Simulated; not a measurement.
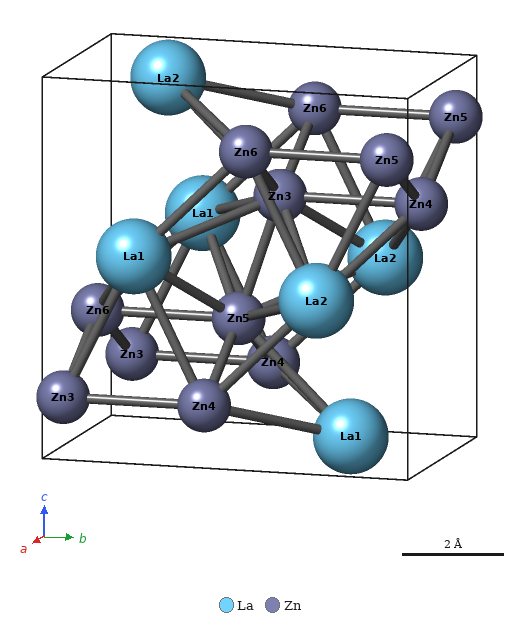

Fig. 1: The structure as given in the input (ball-and-stick view of the cell 2 times as large as that of the calculation, set on its symmetry axes, seen slightly off an axis; atoms are numbered from 1 in the order of the input). An atom can appear more than once, as a periodic image. Near neighbours in the periodic cell (some may lie outside the picture): La has 12 Zn at 3.21 to 3.45 Å; Zn has 6 La at 3.21 to 3.45 Å and 4 Zn at 2.69 to 2.95 Å.

Single-point calculation of LaZn2

- system: LaZn2 (6 atoms in the cell)
- method: DFT PBE, scalar-relativistic, plane waves, PAW, no spin polarisation

The structure derives from an entry of the Crystallography Open Database. Figures and captions count atoms from 1; the log counts them from 0 in places.

### The input
```yaml
crystal:
  lattice:
    - [-2.3462692, 3.82014966, 3.88737225]
    - [2.3462692, -3.82014966, 3.88737225]
    - [2.3462692, 3.82014966, -3.88737225]
  atoms:
    - { symbol: La, position: [0.794, 0.544, 0.25] }
    - { symbol: La, position: [0.206, 0.456, 0.75] }
    - { symbol: Zn, position: [0.221, 0.164, 0.057] }
    - { symbol: Zn, position: [0.607, 0.164, 0.443] }
    - { symbol: Zn, position: [0.779, 0.836, 0.943] }
    - { symbol: Zn, position: [0.393, 0.836, 0.557] }
basis:
  ecutwfc: 420
kpoints:
  mp_grid: { grid: [4, 4, 4] }
hamiltonian:
  xc: pbe
scf:
  occupations: { method: gaussian, width: 0.1 }
output:
  forces: true
  stress: true
  eigenvalues: true
```

Machine: 8 threads of Arm Neoverse V1, 24 GiB of memory available, shared host.

Launch command:
```bash
dft run input.yaml --threads 8 --pin off --max-ram 14336MiB --backend cpu --events-out ev --progress --plain --runs-dir out
```

### Output
```
Engine: dft, aarch64-unknown-linux-gnu
Pseudopotentials: kind: paw
Pseudopotential: La, paw, valence charge 11, recommended cutoff 420 eV (normal), La.paw
Pseudopotential: Zn, paw, valence charge 12, recommended cutoff 420 eV (normal), Zn.paw
Functional definition: PBE
  parameter kappa = 0.804
  parameter beta = 0.06672455060314922
  exchange = pbe_x(kappa = kappa, mu = beta*pi^2/3)
  correlation = pbe_c(beta = beta)
Crystal: 6 atoms, lattice volume = 139.372 Å³
Basis set: ecut = 420 eV, 2691 PW (Γ), exchange–correlation on 80×80×80 points (8 copies of the dense FFT grid, shifted against one another)
Bands: 42, of which v1, the nominal top of the filled ones, is band 35 counted from 1 (34 counted from 0)
Symmetry: 8 space group operations
Space group: Imma (ITA 74), of the structure as read, at distance tolerance 5.2e-5 Å
k-points: 18 of 64
Non-local potential: La, projectors of the file, l = 0: 3, l = 1: 2, l = 2: 2, l = 3: 3
Non-local potential: Zn, projectors of the file, l = 0: 2, l = 1: 2, l = 2: 3, l = 3: 1
PAW form: soft (Blöchl's): semilocal exchange-correlation on the pseudo side does not see the compensation charge
PAW one-centre angular grid: La, 590 points (default); XC on 64 Gauss nodes
PAW one-centre angular grid: Zn, 590 points (default); XC on 64 Gauss nodes
Initial density: superposition of atomic densities (neutral atoms: chi_scale 0, normalization atom), corrected by the library's trained network
Initial wavefunctions: pseudopotential atomic-orbital guess
Functional: x = pbe(κ = 0.804, μ = 0.2195149727645171), c = pbe(β = 0.06672455060314922)
SCF iter   1: F=—  HF=-25778.492152 eV  |F-HF|=—  |Δ(HF+E_count)|=         —  Δρ=2.71e-3  dr2=2.52e-2  ethr=1.77e-3  ⟨swp⟩=10.1  Hψ=4563  notcnv=0
preconditioner: auto → Kerker (q_TF=auto, 2.432 Å⁻¹)  [metal: Δε(μ)=0.070 eV  Ē_g=8.899 eV  σ=0.100 eV  W_gap=0.35  n_scr=36 (ndim 8)  ℏωp=25.6 eV  f_vac=0.000  D(μ)=5.05/eV (n_scr^D=40)]
SCF iter   2: F=—  HF=-25778.489731 eV  |F-HF|=—  |Δ(HF+E_count)|=   2.42e-3  Δρ=1.78e-3  dr2=1.14e-2  ethr=3.59e-5  ⟨swp⟩=1.9  Hψ=1085  notcnv=0
SCF iter   3: F=—  HF=-25778.488909 eV  |F-HF|=—  |Δ(HF+E_count)|=   8.22e-4  Δρ=1.50e-3  dr2=2.32e-3  ethr=1.63e-5  ⟨swp⟩=2.1  Hψ=1256  notcnv=0  defer=6
SCF iter   4: F=—  HF=-25778.487739 eV  |F-HF|=—  |Δ(HF+E_count)|=   1.17e-3  Δρ=3.13e-4  dr2=1.24e-4  ethr=3.32e-6  ⟨swp⟩=2.0  Hψ=1228  notcnv=0
SCF iter   5: F=—  HF=-25778.487758 eV  |F-HF|=—  |Δ(HF+E_count)|=   1.87e-5  Δρ=8.33e-5  dr2=1.17e-5  ethr=1.77e-7  ⟨swp⟩=2.0  Hψ=1351  notcnv=0
SCF iter   6: F=—  HF=-25778.487762 eV  |F-HF|=—  |Δ(HF+E_count)|=   4.28e-6  Δρ=3.33e-5  dr2=1.70e-6  ethr=1.67e-8  ⟨swp⟩=2.0  Hψ=1343  notcnv=0
SCF iter   7: F=—  HF=-25778.487762 eV  |F-HF|=—  |Δ(HF+E_count)|=   4.28e-7  Δρ=8.81e-6  dr2=1.12e-7  ethr=2.42e-9  ⟨swp⟩=2.1  Hψ=1365  notcnv=0
SCF iter   8: F=-25778.487762 eV  HF=-25778.487762 eV  |F-HF|=1.64e-10  |Δ(HF+E_count)|=   1.25e-8  Δρ=1.66e-6  dr2=4.95e-9  ethr=1.43e-10  ⟨swp⟩=12.7  Hψ=3617  notcnv=0
SCF 1 converged in 8 iterations: F = -25778.487762 eV  dr2 = 4.95e-9
  greatest PAW one-centre occupation: 0.980 electrons in one spin orbital (limit 2), on the Zn atom at site 4 (counted from 0), in its partial waves of l = 2
SCF converged after 8 iterations
Free energy (F): -25778.487762 eV
Harris-Foulkes:  -25778.487762 eV  (|F-HF|=1.64e-10)
Internal energy: -25778.461049 eV  (E = F + TS)
E sigma→0 (E₀):  -25778.474406 eV
Entropy (-TS):   -0.026713 eV (-4.452 meV/atom)
Fermi energy:    10.362981 eV
--- Per-component energies (eV) ---
  E_band       = 83.964986
  E_kinetic    = 905.642658
  E_local      = -7796.724060  (includes V_loc(G=0)·N_el)
  E_nonlocal   = 2626.597383
  E_hartree    = 3268.750181
  E_xc         = -828.809658
  E_vxc        = -504.323092  (∫ρ·V_xc dr)
  E_paw        = -18126.338208  (= ΣΔE_a)
  E_vpaw       = -1684.724502  (= ΣTr[D̂ρ^β])
  E_aug_tail   = -0.001434  (compensation charges beyond the density's cutoff)
  E_ewald      = -5827.577911
  E_smearing   = -0.026713  (= −TS)
  E_closure    = 0.000000  (closes the sum)
  Σ components = -25778.487762   (vs F -25778.487762, Δ=0.00e0)
--- Forces (eV/Å), atoms counted from 1 ---
  atom   1  La     0.00000000     0.00000000    -0.30430037
  atom   2  La     0.00000000     0.00000000     0.30430037
  atom   3  Zn     0.00000000     0.13391743     0.03969964
  atom   4  Zn     0.00000000    -0.13391743     0.03969964
  atom   5  Zn     0.00000000    -0.13391743    -0.03969964
  atom   6  Zn     0.00000000     0.13391743    -0.03969964
  max |Σ_I F_I| component: 2.78e-17 eV/Å
--- Stress (GPa, compression-positive) ---
       -1.697941       0.000000       0.000000
        0.000000      -1.635927       0.000000
        0.000000       0.000000      -1.851674
  P = ⅓ Tr σ = -1.7285 GPa (-17.285 kbar)
--- Band table (eV; the first three rows and the last of 18) ---
  k-point 0: bands = ["-22.4544", "-22.3748", "-6.3965", "-6.3443", "-6.1177", "-6.0807", "-6.0537", "-5.8989", "3.0284", "3.1847", "3.2209", "3.2535", "3.2692", "3.2746", "3.3042", "3.3337", "3.3602", "3.4050", "3.4584", "3.4666", "3.5043", "3.5306", "3.5328", "3.5818", "3.6055", "3.6518", "3.7557", "3.7765", "3.7916", "6.0716", "8.0879", "8.9382", "9.2068", "9.4533", "9.5167", "9.9793", "10.8850", "11.2504", "12.0281", "12.0495", "12.0564", "12.0633"]
  k-point 1: bands = ["-22.4404", "-22.3843", "-6.3389", "-6.3308", "-6.2192", "-6.1071", "-6.0510", "-5.9688", "3.1303", "3.1404", "3.2097", "3.2383", "3.2551", "3.2557", "3.2779", "3.3598", "3.3810", "3.4231", "3.4596", "3.4840", "3.5637", "3.6002", "3.6197", "3.6480", "3.6516", "3.7066", "3.7662", "3.8562", "4.0311", "6.3589", "6.6880", "8.2353", "9.7573", "9.8661", "10.0355", "10.2615", "10.8441", "11.4606", "11.6347", "11.8965", "12.0740", "12.0902"]
  k-point 2: bands = ["-22.4101", "-22.4101", "-6.3273", "-6.3273", "-6.1723", "-6.1723", "-6.0678", "-6.0678", "3.1089", "3.1089", "3.2131", "3.2131", "3.2344", "3.2344", "3.3008", "3.3008", "3.4405", "3.4405", "3.4498", "3.4498", "3.5679", "3.5679", "3.6671", "3.6671", "3.6903", "3.6903", "3.8427", "3.8427", "5.5231", "5.5231", "7.2742", "7.2742", "9.3032", "9.3032", "10.3403", "10.3403", "10.8115", "10.8115", "11.9709", "11.9709", "12.0803", "12.0803"]
  k-point 17: bands = ["-22.4185", "-22.4093", "-6.4959", "-6.4350", "-6.1882", "-6.0336", "-5.9820", "-5.8409", "3.1265", "3.1742", "3.1878", "3.2281", "3.2356", "3.2803", "3.2957", "3.3488", "3.3518", "3.3589", "3.4309", "3.4717", "3.5581", "3.5894", "3.6152", "3.6178", "3.6648", "3.7092", "3.7586", "3.7593", "5.3845", "5.8422", "5.9662", "7.9856", "9.9598", "10.1932", "11.2405", "11.2419", "11.4146", "11.4569", "11.6087", "11.6242", "11.7340", "11.8927"]
```

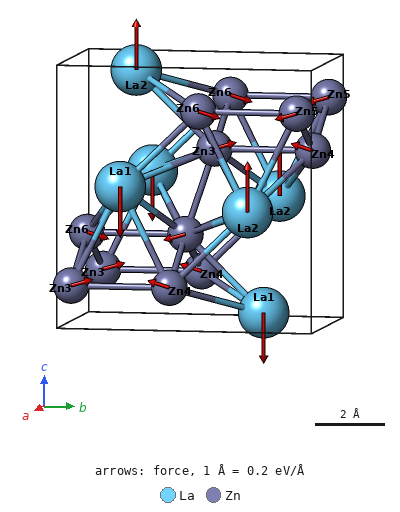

Fig. 2: Forces on the atoms as red arrows (ball-and-stick view of the cell 2 times as large as that of the calculation, set on its symmetry axes, seen slightly off an axis; atoms are numbered from 1 in the order of the input). The largest act on La1, La2 (0.30 eV/Å); all 4 Zn atoms (0.14 eV/Å). The geometry is not a stationary point of this energy.

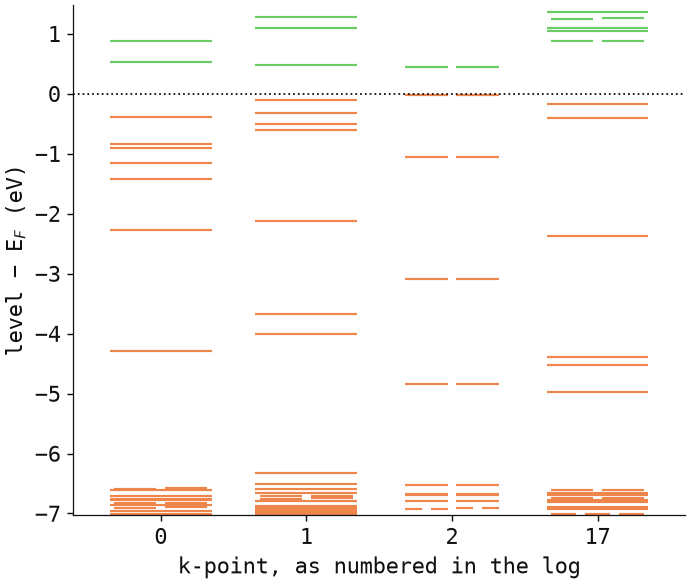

Fig. 3: Kohn–Sham levels near the Fermi level (dotted) at the few k-points that the log prints; levels within 0.02 eV of each other stand side by side. The system is metallic on the full mesh.

### Key numbers

```json
{"quantity": "outcome", "value": "converged"}
{"quantity": "space group (tolerance 0.01 Å)", "value": "Imma (74)"}
{"quantity": "electrons treated", "value": "70"}
{"quantity": "free energy", "value": "−25778.4878 eV"}
{"quantity": "Fermi energy", "value": "10.363 eV"}
{"quantity": "gap on the k-point mesh", "value": "none (metallic)"}
{"quantity": "pressure", "value": "−1.73 GPa"}
{"quantity": "largest force (length of the vector)", "value": "0.304 eV/Å"}
{"quantity": "wall time", "value": "1.4 s (CPU time 10 s)"}
{"quantity": "peak memory", "value": "0.62 GiB"}
```
